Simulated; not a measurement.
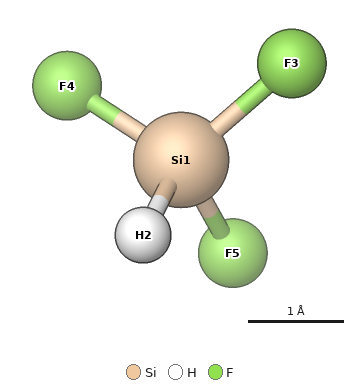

The structure as given in the input (ball-and-stick view, seen at a tilt; atoms are numbered from 1 in the order of the input). Bond lengths as drawn: F–Si 1.57 to 1.58 Å and H–Si 1.46 Å.

# SiHF3: geometry relaxation

The run: geometry relaxation of SiHF3. Method and program: RKS PBE0-D4/def2-TZVP.

Figures and captions count atoms from 1; the log counts them from 0 in places.

**Input file**
```yaml
crystal:
  periodic: [false, false, false]
  atoms:
    - {symbol: Si, position_ang: [-1.331293, 0.811224, 0.039594]}
    - {symbol: H, position_ang: [-0.544898, 1.829938, 0.721929]}
    - {symbol: F, position_ang: [-1.627197, -0.459766, 0.921364]}
    - {symbol: F, position_ang: [-0.698478, 0.346272, -1.331868]}
    - {symbol: F, position_ang: [-2.739555, 1.428838, -0.327448]}
basis:
  gaussian: {orbitals: def2-TZVP}
hamiltonian: {xc: pbe0, dispersion: d4}
relax: {f_tol: 0.005, max_steps: 200}
```

Command:
```bash
dft run in.yaml --threads 8 --pin off --events-out ev --progress --plain --max-ram 19148MiB
```

**Output**
```
Functional definition: PBE0
  name "PBE0"
  cite "Adamo & Barone, J. Chem. Phys. 110, 6158 (1999) doi:10.1063/1.478522"
  cite "Perdew, Burke & Ernzerhof, Phys. Rev. Lett. 77, 3865 (1996) doi:10.1103/PhysRevLett.77.3865"
  parent pbe
  parameter a = 0.25
  parameter kappa = 0.804
  parameter beta = 0.06672455060314922
  exchange = (1 - a)*pbe_x(kappa = kappa, mu = beta*pi^2/3) + a*exact_x
  correlation = pbe_c(beta = beta)
780 factors; their error is unknown
mean field evaluation 1: about -16039.5763 eV, gradient 5.0e1 eV
mean field evaluation 2: about -16035.6333 eV, gradient 7.5e1 eV
mean field evaluation 4: about -16042.8372 eV, gradient 4.3e-1 eV
mean field evaluation 8: about -16042.9043 eV, gradient 1.4e-1 eV
mean field evaluation 16: about -16042.9043 eV, gradient 3.9e-6 eV
mean field -16042.90428652 eV, -589.5658582584 hartree, gradient 3.9e-6 eV, S^2 0.000000; 0 other end points of the search recorded, 0 dependent functions left out
the calculation of the forces begins
reference -16042.90430716 eV, -589.5658590171 hartree; 21, 21 occupied and 115, 115 virtual orbitals, 780 factors
relax step   1: F+E_penalty+E_count = -16042.96318323 eV  Δ(F+E_penalty+E_count) = +0.000e0 eV  max|allowed force component| = 7.918e-1 eV/Å  Δτ_max = 0.0000 Å  (24 SCF iters, accepted)
these checks for a lower state are left out or cut short: starts, cluster_reference, orbital_swaps, neighbouring_geometries, increment
780 factors; their error is unknown
mean field -16042.92547306 eV, -589.5666368496 hartree, gradient 2.2e-5 eV, S^2 0.000000; 0 other end points of the search recorded, 0 dependent functions left out
the calculation of the forces begins
reference -16042.92549377 eV, -589.5666376106 hartree; 21, 21 occupied and 115, 115 virtual orbitals, 780 factors
relax step   2: F+E_penalty+E_count = -16042.98435709 eV  Δ(F+E_penalty+E_count) = -2.117e-2 eV  max|allowed force component| = 4.313e-1 eV/Å  Δτ_max = 0.0244 Å  (26 SCF iters, accepted)
these checks for a lower state are left out or cut short: starts, cluster_reference, orbital_swaps, neighbouring_geometries, increment
780 factors; their error is unknown
mean field -16042.93244222 eV, -589.5668929614 hartree, gradient 2.2e-5 eV, S^2 0.000000; 0 other end points of the search recorded, 0 dependent functions left out
the calculation of the forces begins
reference -16042.93246295 eV, -589.5668937234 hartree; 21, 21 occupied and 115, 115 virtual orbitals, 780 factors
relax step   3: F+E_penalty+E_count = -16042.99132476 eV  Δ(F+E_penalty+E_count) = -6.968e-3 eV  max|allowed force component| = 3.040e-2 eV/Å  Δτ_max = 0.0182 Å  (26 SCF iters, accepted)
these checks for a lower state are left out or cut short: starts, cluster_reference, orbital_swaps, neighbouring_geometries, increment
780 factors; their error is unknown
mean field evaluation 32: about -16042.9325 eV, gradient 1.4e-1 eV
mean field -16042.93253343 eV, -589.5668963133 hartree, gradient 8.4e-6 eV, S^2 0.000000; 0 other end points of the search recorded, 0 dependent functions left out
the calculation of the forces begins
reference -16042.93255417 eV, -589.5668970755 hartree; 21, 21 occupied and 115, 115 virtual orbitals, 780 factors
relax step   4: F+E_penalty+E_count = -16042.99141541 eV  Δ(F+E_penalty+E_count) = -9.065e-5 eV  max|allowed force component| = 5.822e-3 eV/Å  Δτ_max = 0.0031 Å  (21 SCF iters, accepted)
these checks for a lower state are left out or cut short: starts, cluster_reference, orbital_swaps, neighbouring_geometries, increment
780 factors; their error is unknown
mean field -16042.93253513 eV, -589.5668963756 hartree, gradient 1.0e-5 eV, S^2 0.000000; 0 other end points of the search recorded, 0 dependent functions left out
the calculation of the forces begins
reference -16042.93255586 eV, -589.5668971378 hartree; 21, 21 occupied and 115, 115 virtual orbitals, 780 factors
relax step   5: F+E_penalty+E_count = -16042.99141673 eV  Δ(F+E_penalty+E_count) = -1.317e-6 eV  max|allowed force component| = 7.757e-5 eV/Å  Δτ_max = 0.0003 Å  (17 SCF iters, accepted)
```

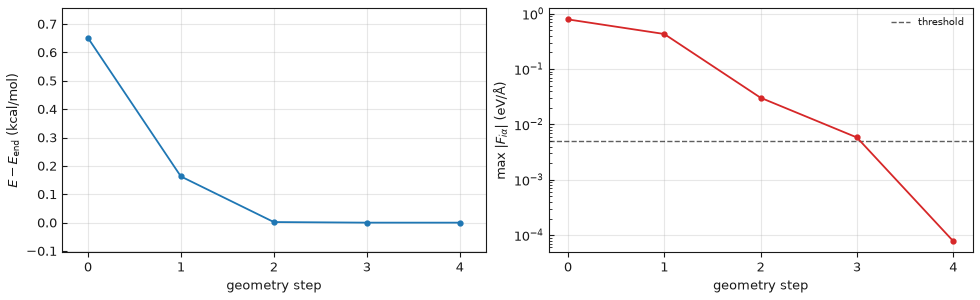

Progress of the relaxation, step by step (the first geometry is step 0 here and step 1 in the log).

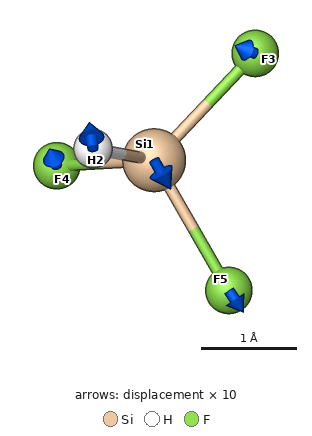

The starting structure with the displacements as blue arrows, magnified 10 times (ball-and-stick view, seen at an oblique angle). The two geometries are laid on each other by the best rigid fit. Over 4 geometry steps the energy falls by 0.65 kcal/mol. Largest force component: 0.79 eV/Å at the start, under 0.0001 eV/Å at the end. Si1 moves most after the best rigid fit: 0.038 Å. Largest moves by element: Si 0.038 Å, H 0.037 Å, F 0.029 Å. Among the contacts that change: Si1–F4 1.580 → 1.573 Å, Si1–H2 1.457 → 1.461 Å. Among the angles that change: H2–Si1–F3 113.8° → 110.7°, H2–Si1–F4 113.3° → 110.7°, H2–Si1–F5 108.4° → 110.7°. (Atoms are counted from 1 in the order of the input.)

```
780 factors; their error is unknown
mean field -16042.93253513 eV, -589.5668963756 hartree, gradient 2.0e-5 eV, S^2 0.000000; 1 other end points of the search recorded, 0 dependent functions left out
the calculation of the forces begins
reference -16042.93255586 eV, -589.5668971377 hartree; 21, 21 occupied and 115, 115 virtual orbitals, 780 factors
Total energy: -16042.99143746 eV, -589.5690609967 hartree
Atom 0 at    -1.364997     0.818572     0.024057 Å, force    -0.000020    -0.000032    -0.000013 eV/Å
Atom 1 at    -0.529813     1.796655     0.717801 Å, force    -0.000013     0.000002    -0.000006 eV/Å
Atom 2 at    -1.602038    -0.448030     0.926063 Å, force     0.000008     0.000060    -0.000069 eV/Å
Atom 3 at    -0.678703     0.350752    -1.311693 Å, force    -0.000053     0.000009     0.000073 eV/Å
Atom 4 at    -2.765871     1.438558    -0.332657 Å, force     0.000078    -0.000040     0.000015 eV/Å
Dipole moment:     0.156527     0.183303     0.130017 e Å
```

**Trajectory as extended XYZ (Å, eV, eV/Å), 5 frames, from step=1 to step=5**
```
5
Properties=species:S:1:pos:R:3:forces:R:3 step=1 energy=-16042.96318
Si   -1.3313    0.8112    0.0396   -0.7918  -0.0703  -0.5724
H    -0.5449    1.8299    0.7219    0.2205  -0.1061   0.0718
F    -1.6272   -0.4598    0.9214    0.2832   0.0967   0.0230
F    -0.6985    0.3463   -1.3319    0.1392   0.0569   0.3809
F    -2.7396    1.4288   -0.3274    0.1489   0.0227   0.0966
5
Properties=species:S:1:pos:R:3:forces:R:3 step=2 energy=-16042.98436
Si   -1.3490    0.8163    0.0325   -0.4313  -0.0281  -0.3299
H    -0.5308    1.8100    0.7216    0.0709  -0.0531   0.0208
F    -1.6156   -0.4515    0.9263    0.1440   0.0504   0.0014
F    -0.6887    0.3522   -1.3228    0.0543   0.0302   0.2231
F    -2.7573    1.4295   -0.3340    0.1621   0.0007   0.0847
5
Properties=species:S:1:pos:R:3:forces:R:3 step=3 energy=-16042.99133
Si   -1.3650    0.8180    0.0239   -0.0063  -0.0009  -0.0012
H    -0.5314    1.7949    0.7164    0.0286   0.0304   0.0231
F    -1.6018   -0.4473    0.9270   -0.0037  -0.0188   0.0032
F    -0.6782    0.3519   -1.3115    0.0052  -0.0140  -0.0172
F    -2.7649    1.4390   -0.3322   -0.0237   0.0033  -0.0080
5
Properties=species:S:1:pos:R:3:forces:R:3 step=4 energy=-16042.99142
Si   -1.3650    0.8185    0.0240    0.0043   0.0058   0.0038
H    -0.5296    1.7968    0.7179   -0.0040  -0.0046  -0.0033
F    -1.6021   -0.4480    0.9261    0.0001  -0.0012   0.0005
F    -0.6788    0.3508   -1.3117    0.0007  -0.0007  -0.0009
F    -2.7659    1.4384   -0.3327   -0.0010   0.0006  -0.0001
5
Properties=species:S:1:pos:R:3:forces:R:3 step=5 energy=-16042.99142
Si   -1.3650    0.8186    0.0241    0.0000   0.0000   0.0000
H    -0.5298    1.7967    0.7178    0.0000   0.0000   0.0000
F    -1.6020   -0.4480    0.9261    0.0000   0.0001  -0.0001
F    -0.6787    0.3508   -1.3117   -0.0001   0.0000   0.0001
F    -2.7659    1.4386   -0.3327    0.0001   0.0000   0.0000
```

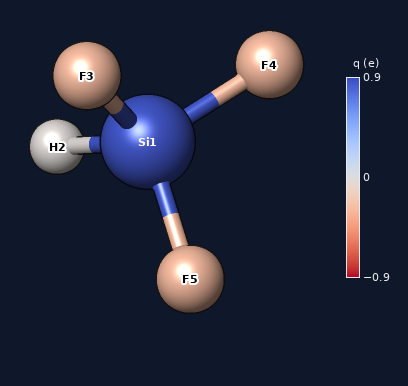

Mulliken charges, as the colour of each atom (ball-and-stick view, seen at a tilt; atoms are numbered from 1 in the order of the input; Mulliken charges depend strongly on the basis). By element: Si +0.86, H −0.02 and F −0.28 e.

**Results in brief**

| quantity | value |
| --- | --- |
| outcome | converged |
| total energy | −16042.9914 eV |
| mean-field energy | −16042.9326 eV |
| dispersion energy | −0.0589 eV |
| SCF solution under orbital rotations | stable |
| largest force (length of the vector) at the end | under 0.001 eV/Å |
| dipole moment | 1.32 D |
| hardware | 8 threads of Intel Xeon, 31 GiB of memory available, shared host |
| wall time | 4.1 s (CPU time 24 s) |
| peak memory | 0.55 GiB |
